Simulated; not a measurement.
# Geometry relaxation, with input and output: HfGa$_{15}$O$_{24}$ (part 1 of 4)

System: HfGa$_{15}$O$_{24}$ (defect cell, 40 atoms in the cell).
Method: DFT PBE, scalar-relativistic, plane waves, PAW, spin-polarised.

The structure derives from a Materials Project entry. It belongs to a series of runs on one base structure; here: Hf_Ga, charge +0, atoms relaxed at the host's cell.

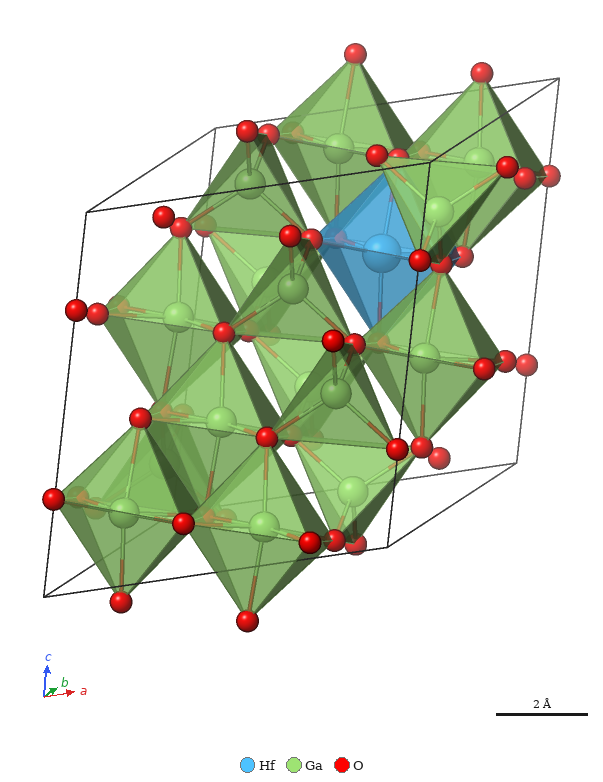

**Figure 1.** The input geometry (polyhedral view of the cell of the calculation, seen slightly off an axis; polyhedra are completed across the faces of the cell).

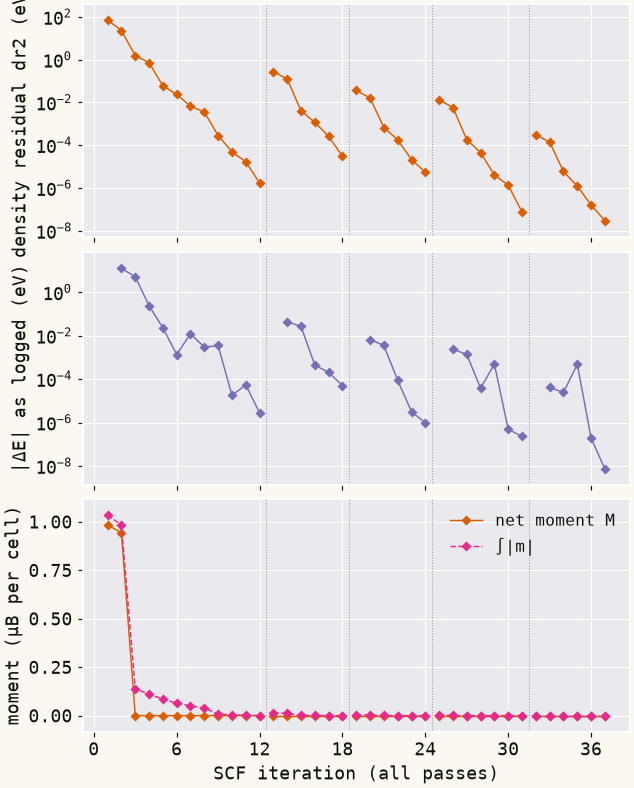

**Figure 2.** Convergence of the self-consistent field: density residual dr2, size of the energy change and magnetic moment against the SCF iteration. The dotted lines part the SCF passes of the relaxation: geometry steps, rejected trials and re-solves on a re-selected basis. The 5 passes take 6 to 12 iterations each, 37 in all. The net moment goes from 1.0 to 0.0 μB per cell, and ∫|m| falls to zero.

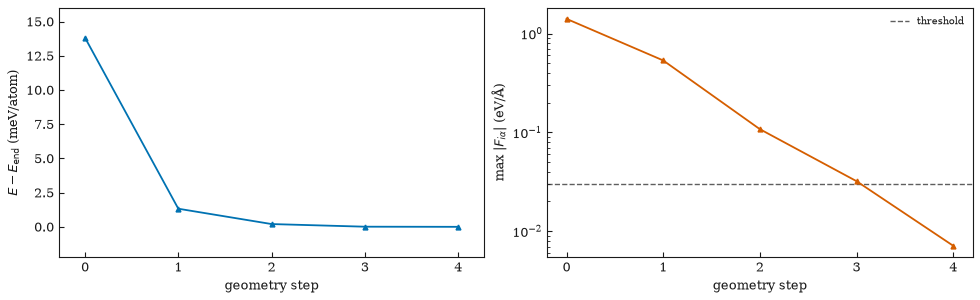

**Figure 3.** Progress of the relaxation, step by step (the first geometry is step 0 here and step 1 in the log).

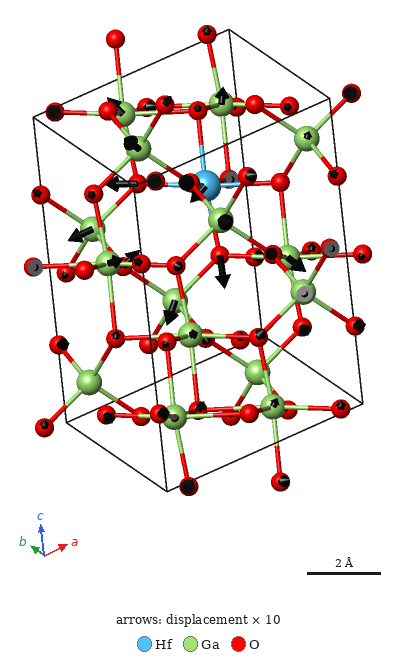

**Figure 4.** The starting structure with the displacements as black arrows, magnified 10 times (ball-and-stick view of the cell of the calculation, with bonded neighbours outside it, seen slightly off an axis). Over 4 geometry steps the energy falls by 13.8 meV per atom. The largest force component goes from 1.4 to 0.0071 eV/Å. The atom that moves furthest is O38 (0.097 Å). By element the largest moves are O 0.097 Å, Ga 0.082 Å, Hf 0.064 Å. The cell stays as it was. Among the contacts that change: Hf1–O29 2.042 → 2.128 Å, Hf1–O17 1.971 → 2.045 Å, Ga4–O25 2.108 → 2.045 Å, Hf1–O26 2.108 → 2.170 Å. Among the angles that change: Ga2–O18–Ga16 123.8° → 129.7°, Ga4–O20–Ga15 123.8° → 128.6°, O31–Ga15–O33 119.0° → 123.2°. (Atoms are counted from 1 in the order of the input.)

The input and output of the run follow.

### Input file
```yaml
crystal:
  lattice:
    - [-4.8290928131, -1.5416333309, -5.7151521872]
    - [-6.2270641294, 4.6248999927, -0.0062291728]
    - [1.3979713164, 6.1665333236, -5.7089230144]
  atoms:
    - { symbol: Hf, position: [0.6509655917, 0.6660406981, 0.6632108743], spin: 0.143 }
    - { symbol: Ga, position: [0.9009655917, 0.4160406981, 0.4132108743] }
    - { symbol: Ga, position: [0.1509655917, 0.1660406981, 0.1632108743] }
    - { symbol: Ga, position: [0.4009655917, 0.9160406981, 0.9132108743] }
    - { symbol: Ga, position: [0.5990344083, 0.0839593019, 0.0867891257] }
    - { symbol: Ga, position: [0.8490344083, 0.8339593019, 0.8367891257] }
    - { symbol: Ga, position: [0.0990344083, 0.5839593019, 0.5867891257] }
    - { symbol: Ga, position: [0.3490344083, 0.3339593019, 0.3367891257] }
    - { symbol: Ga, position: [0.4648084135, 0.7150436827, 0.3299193413] }
    - { symbol: Ga, position: [0.7148084135, 0.4650436827, 0.0799193413] }
    - { symbol: Ga, position: [0.9648084135, 0.2150436827, 0.8299193413] }
    - { symbol: Ga, position: [0.2148084135, 0.9650436827, 0.5799193413] }
    - { symbol: Ga, position: [0.7851915865, 0.0349563173, 0.4200806587] }
    - { symbol: Ga, position: [0.0351915865, 0.7849563173, 0.1700806587] }
    - { symbol: Ga, position: [0.2851915865, 0.5349563173, 0.9200806587] }
    - { symbol: Ga, position: [0.5351915865, 0.2849563173, 0.6700806587] }
    - { symbol: O, position: [0.5003632182, 0.4916869247, 0.756325611], spin: 0.143 }
    - { symbol: O, position: [0.7503632182, 0.2416869247, 0.506325611] }
    - { symbol: O, position: [0.0003632182, 0.9916869247, 0.256325611] }
    - { symbol: O, position: [0.2503632182, 0.7416869247, 0.006325611] }
    - { symbol: O, position: [0.7496367818, 0.2583130753, 0.993674389] }
    - { symbol: O, position: [0.9996367818, 0.0083130753, 0.743674389] }
    - { symbol: O, position: [0.2496367818, 0.7583130753, 0.493674389] }
    - { symbol: O, position: [0.4996367818, 0.5083130753, 0.243674389] }
    - { symbol: O, position: [0.412440261, 0.9349517818, 0.1518962289] }
    - { symbol: O, position: [0.662440261, 0.6849517818, 0.9018962289], spin: 0.143 }
    - { symbol: O, position: [0.912440261, 0.4349517818, 0.6518962289], spin: 0.143 }
    - { symbol: O, position: [0.162440261, 0.1849517818, 0.4018962289] }
    - { symbol: O, position: [0.837559739, 0.8150482182, 0.5981037711], spin: 0.143 }
    - { symbol: O, position: [0.087559739, 0.5650482182, 0.3481037711] }
    - { symbol: O, position: [0.337559739, 0.3150482182, 0.0981037711] }
    - { symbol: O, position: [0.587559739, 0.0650482182, 0.8481037711] }
    - { symbol: O, position: [0.0727681825, 0.6002148098, 0.8180309383] }
    - { symbol: O, position: [0.3227681825, 0.3502148098, 0.5680309383] }
    - { symbol: O, position: [0.5727681825, 0.1002148098, 0.3180309383] }
    - { symbol: O, position: [0.8227681825, 0.8502148098, 0.0680309383] }
    - { symbol: O, position: [0.1772318175, 0.1497851902, 0.9319690617] }
    - { symbol: O, position: [0.4272318175, 0.8997851902, 0.6819690617], spin: 0.143 }
    - { symbol: O, position: [0.6772318175, 0.6497851902, 0.4319690617], spin: 0.143 }
    - { symbol: O, position: [0.9272318175, 0.3997851902, 0.1819690617] }
  host:
    lattice:
      - [6.2270641294, -1.5416333309, 0.0062291728]
      - [6.2270641294, 1.5416333309, 0.0062291728]
      - [-1.3979713164, 0.0, 5.7089230144]
    atoms:
      - { symbol: Ga, position: [0.3414968551, 0.3414968551, 0.685823534] }
      - { symbol: Ga, position: [0.6585031449, 0.6585031449, 0.314176466] }
      - { symbol: Ga, position: [0.9100739519, 0.9100739519, 0.2052722452] }
      - { symbol: Ga, position: [0.0899260481, 0.0899260481, 0.7947277548] }
      - { symbol: O, position: [0.5039749286, 0.5039749286, 0.7433111707] }
      - { symbol: O, position: [0.4960250714, 0.4960250714, 0.2566888293] }
      - { symbol: O, position: [0.8263039786, 0.8263039786, 0.4356635101] }
      - { symbol: O, position: [0.1736960214, 0.1736960214, 0.5643364899] }
      - { symbol: O, position: [0.1635085038, 0.1635085038, 0.1092008792] }
      - { symbol: O, position: [0.8364914962, 0.8364914962, 0.8907991208] }
basis:
  ecutwfc: 420
  xc_grid: 2
kpoints:
  mp_grid: { grid: [2, 2, 2], shift: [0.5, 0.5, 0.5] }
hamiltonian:
  xc: pbe
scf:
  occupations: { method: gaussian, width: 0.02 }
  lower_state_search: "off"
output:
  forces: true
  stress: false
  eigenvalues: true
  populations: true
  charged_corrections:
    defect_position: [0.65096559, 0.6660407, 0.66321087]
    epsilon:
      - [11.4967, 0.0, -0.5625]
      - [0.0, 11.6406, 0.0]
      - [-0.5625, 0.0, 13.7955]
magnetization:
  spin_polarized: true
relax:
  adjacent_minimum: "off"
  f_tol: 0.03
  max_steps: 40
```

Launch command:
```bash
dft run input.yaml --threads 8 --pin off --max-ram 16384MiB --backend cpu --events-out ev --progress --plain --runs-dir out
```

### What the program printed
```
Engine: dft, aarch64-unknown-linux-gnu
Pseudopotentials: kind: paw
Pseudopotential: Hf, paw, valence charge 26, recommended cutoff 420 eV (normal), Hf.paw
Pseudopotential: Ga, paw, valence charge 13, recommended cutoff 420 eV (normal), Ga.paw
Pseudopotential: O, paw, valence charge 6, recommended cutoff 420 eV (normal), O.paw
Functional definition: PBE
  parameter kappa = 0.804
  parameter beta = 0.06672455060314922
  exchange = pbe_x(kappa = kappa, mu = beta*pi^2/3)
  correlation = pbe_c(beta = beta)
Crystal: 40 atoms, lattice volume = 438.546 Å³
Basis set: ecut = 420 eV, 8573 PW (Γ), exchange–correlation on 108×108×120 points (8 copies of the dense FFT grid, shifted against one another)
Bands: 224, of which v1, the nominal top of the filled ones, is band 183 counted from 1 (182 counted from 0)
Symmetry: 1 space group operations
Space group: P1 (ITA 1), of the structure as read, at distance tolerance 7.6e-5 Å
Magnetic group: BNS 1.1 (UNI 1), of the structure as read, at distance tolerance 7.6e-5 Å
k-points: 4 of 8 (time reversal used)
Non-local potential: Hf, projectors of the file, l = 0: 3, l = 1: 2, l = 2: 2, l = 3: 3
Non-local potential: Ga, projectors of the file, l = 0: 2, l = 1: 2, l = 2: 3, l = 3: 1
Non-local potential: O, projectors of the file, l = 0: 2, l = 1: 2, l = 2: 1
PAW form: soft (Blöchl's): semilocal exchange-correlation on the pseudo side does not see the compensation charge
PAW one-centre angular grid: Hf, 590 points (default); XC on 64 Gauss nodes
PAW one-centre angular grid: Ga, 590 points (default); XC on 64 Gauss nodes
PAW one-centre angular grid: O, 110 points (default); XC on 64 Gauss nodes
Initial density: superposition of atomic densities (chi_scale 0.1, normalization cell, long waves kept (reshape's long-wave potential 0.36 eV rms))
Starting moments: Σ|m| = 1.001 μB on 7 of 40 sites
Initial wavefunctions: pseudopotential atomic-orbital guess
Functional: x = pbe(κ = 0.804, μ = 0.2195149727645171), c = pbe(β = 0.06672455060314922)
SCF iter   1: F=—  HF=-86119.086701 eV  |F-HF|=—  |Δ(HF+E_count)|=         —  Δρ=5.86e-2 (↑5.86e-2 ↓5.61e-2)  dr2=7.14e1  dr2_m=2.34e-1  M=0.984 μB ∫|m|=1.035 μB  β_m=0.30  ethr=3.10e-3  ⟨swp⟩=6.0  Hψ=7358  notcnv=0
preconditioner: auto → Resta (q_TF=auto, 2.646 Å⁻¹)  ε∞=4.5  [insulator: Δε(μ)=0.057 eV  Ē_g=17.984 eV  σ=0.020 eV  W_gap=0.96  n_scr=140 (ndim 8)  ℏωp=33.5 eV  f_vac=0.000  D(μ)=2.89/eV (n_scr^D=12)  ε∞_Penn≈4.5]
spin=Collinear: Resta preconditioning applied to the charge; magnetization (m = ρ↑ − ρ↓) channel mixes plain (no charge-response kernel on spin).
SCF iter   2: F=—  HF=-86106.472933 eV  |F-HF|=—  |Δ(HF+E_count)|=    1.26e1  Δρ=3.64e-2 (↑3.62e-2 ↓3.64e-2)  dr2=2.30e1  dr2_m=1.12e-1  M=0.943 μB ∫|m|=0.983 μB  β_m=0.30  ethr=3.10e-3  ⟨swp⟩=3.0  Hψ=3589  notcnv=0  defer=288
SCF iter   3: F=—  HF=-86101.267969 eV  |F-HF|=—  |Δ(HF+E_count)|=    5.20e0  Δρ=1.46e-2 (↑1.46e-2 ↓1.23e-2)  dr2=1.56e0  dr2_m=1.01e-1  M=0.000 μB ∫|m|=0.139 μB  β_m=0.30  ethr=3.10e-3  ⟨swp⟩=3.1  Hψ=4374  notcnv=0  defer=276
SCF iter   4: F=—  HF=-86101.027338 eV  |F-HF|=—  |Δ(HF+E_count)|=   2.41e-1  Δρ=9.71e-3 (↑9.71e-3 ↓7.99e-3)  dr2=7.27e-1  dr2_m=5.11e-2  M=0.000 μB ∫|m|=0.110 μB  β_m=0.30  ethr=4.26e-4  ⟨swp⟩=2.0  Hψ=3300  notcnv=0  defer=281
SCF iter   5: F=—  HF=-86101.050584 eV  |F-HF|=—  |Δ(HF+E_count)|=   2.32e-2  Δρ=3.53e-3 (↑3.53e-3 ↓3.39e-3)  dr2=6.00e-2  dr2_m=2.56e-2  M=0.000 μB ∫|m|=0.085 μB  β_m=0.30  ethr=1.99e-4  ⟨swp⟩=3.1  Hψ=3053  notcnv=0  defer=281
SCF iter   6: F=—  HF=-86101.051934 eV  |F-HF|=—  |Δ(HF+E_count)|=   1.35e-3  Δρ=2.52e-3 (↑2.39e-3 ↓2.52e-3)  dr2=2.38e-2  dr2_m=1.34e-2  M=0.000 μB ∫|m|=0.065 μB  β_m=0.30  ethr=1.64e-5  ⟨swp⟩=3.2  Hψ=3065  notcnv=0  defer=281
SCF iter   7: F=—  HF=-86101.064152 eV  |F-HF|=—  |Δ(HF+E_count)|=   1.22e-2  Δρ=1.46e-3 (↑1.34e-3 ↓1.46e-3)  dr2=6.72e-3  dr2_m=7.05e-3  M=0.000 μB ∫|m|=0.050 μB  β_m=0.30  ethr=6.51e-6  ⟨swp⟩=3.4  Hψ=3069  notcnv=0  defer=281
Mixer restart at iter 7: flushing history
spin-set hold released at iteration 7 (site moments contracting): the magnetisation degrees of freedom join the quasi-Newton model from the next iteration; the mixer history was flushed
SCF iter   8: F=—  HF=-86101.067120 eV  |F-HF|=—  |Δ(HF+E_count)|=   2.97e-3  Δρ=1.10e-3 (↑9.25e-4 ↓1.10e-3)  dr2=3.56e-3  dr2_m=3.73e-3  M=0.000 μB ∫|m|=0.039 μB  β_m=0.65  ethr=1.84e-6  ⟨swp⟩=2.1  Hψ=2879  notcnv=0  defer=278
SCF iter   9: F=—  HF=-86101.070659 eV  |F-HF|=—  |Δ(HF+E_count)|=   3.54e-3  Δρ=2.14e-4 (↑2.14e-4 ↓1.23e-4)  dr2=2.84e-4  dr2_m=4.34e-5  M=0.000 μB ∫|m|=0.008 μB  β_m=0.60  ethr=9.77e-7  ⟨swp⟩=2.5  Hψ=3038  notcnv=0  defer=278
SCF iter  10: F=—  HF=-86101.070676 eV  |F-HF|=—  |Δ(HF+E_count)|=   1.78e-5  Δρ=6.61e-5 (↑6.61e-5 ↓6.12e-5)  dr2=4.96e-5  dr2_m=6.45e-6  M=0.000 μB ∫|m|=0.004 μB  β_m=0.80  ethr=7.77e-8  ⟨swp⟩=2.0  Hψ=3106  notcnv=0  defer=278
iter 11 did not close the SCF: its close was put off for a magnetic moment that had not settled (scf_convergence_deferred on its scf_iter line)
SCF iter  11: F=-86101.070724 eV  HF=-86101.070730 eV  |F-HF|=5.99e-6  |Δ(HF+E_count)|=   5.39e-5  Δρ=3.67e-5 (↑2.77e-5 ↓3.67e-5)  dr2=1.70e-5  dr2_m=3.43e-7  M=0.000 μB ∫|m|=0.001 μB  β_m=0.76  ethr=6.16e-9  ⟨swp⟩=12.8  Hψ=8486  notcnv=0
SCF iter  12: F=-86101.070733 eV  HF=-86101.070733 eV  |F-HF|=5.58e-7  |Δ(HF+E_count)|=   2.81e-6  Δρ=1.07e-5 (↑1.07e-5 ↓1.02e-5)  dr2=1.74e-6  dr2_m=8.93e-9  M=0.000 μB ∫|m|=0.000 μB  ethr=4.65e-9  ⟨swp⟩=3.0  Hψ=6090  notcnv=0
WARN: the starting moments were not kept: the SCF closed with an absolute magnetisation of 8.8e-5 μB, where they sum to 1.001 μB in size (7 sites). That is at most 0.1 of that sum. Measured as dr2_m measures the in/out step, that magnetisation stands 3.6e-10 eV from none, at or under the dr2_threshold of 2.3e-5 eV: it is no larger than a step whose dr2_m would equal this threshold. The system may hold no moment; this SCF shows only that its start led to no more than that. To try another start: raise the starting moments (crystal.atoms[].spin, magnetization.per_species, magnetization.initial_magnetization, or on a non-collinear deck that types none of these the spinor_matrix: blocks that start its atoms; where the total moment is fixed, keep their sum and leave initial_magnetization as it is; typed ones take the place of any that the run laid by itself, positive ones on a crystal's lanthanoids without a Hubbard term where scf.initial_density.shell_occupations: [] is typed) or, if the notice of its spin-set hold's release reads "site moments contracting" or "site moments show no strong build", lengthen the hold (scf.mixing.spin_hold: { on: { confirm: 4 } }). Each may lead to a state that holds a moment. A second SCF, from the converged charge density, with the starting moments and any scf.initial_density.shell_occupations laid on it anew, would have followed, and was not run: the deck does not ask for one (magnetization.retry_lost_moments is false, the default). To let it run, set magnetization.retry_lost_moments: true and run the deck again, where that key's refused combinations let it; where memory then withholds it, that run's warning says so.
SCF 1 converged in 12 iterations: F = -86101.070733 eV  dr2 = 1.74e-6
  greatest PAW one-centre occupation: 0.999 electrons in one spin orbital (limit 2), on the Hf atom at site 0 (counted from 0), in its partial waves of l = 0
relax step   1: F+E_penalty+E_count = -86101.07073256 eV  Δ(F+E_penalty+E_count) = +0.000e0 eV  max|allowed force component| = 1.409e0 eV/Å  Δτ_max = 0.0000 Å  (12 SCF iters, dr2 threshold 2.25e-5 eV, accepted)
Initial density: handed on by an earlier stage of this run
Starting moments: Σ|m| = 1.001 μB on 7 of 40 sites; this step starts from the density that it was given
Initial wavefunctions: those handed on with the density
iter 1 solved again at ethr=7.46e-5 eV; its pass at ethr=3.10e-3 eV (dr2=2.72e-1 eV) is discarded
```

Run time: the PBE relaxation behind this (40 atoms in its input) took 2.4 min on 8 threads of Arm Neoverse V1, with a peak memory of 3.8 GiB. The machine was shared with other jobs. The program was a development build.
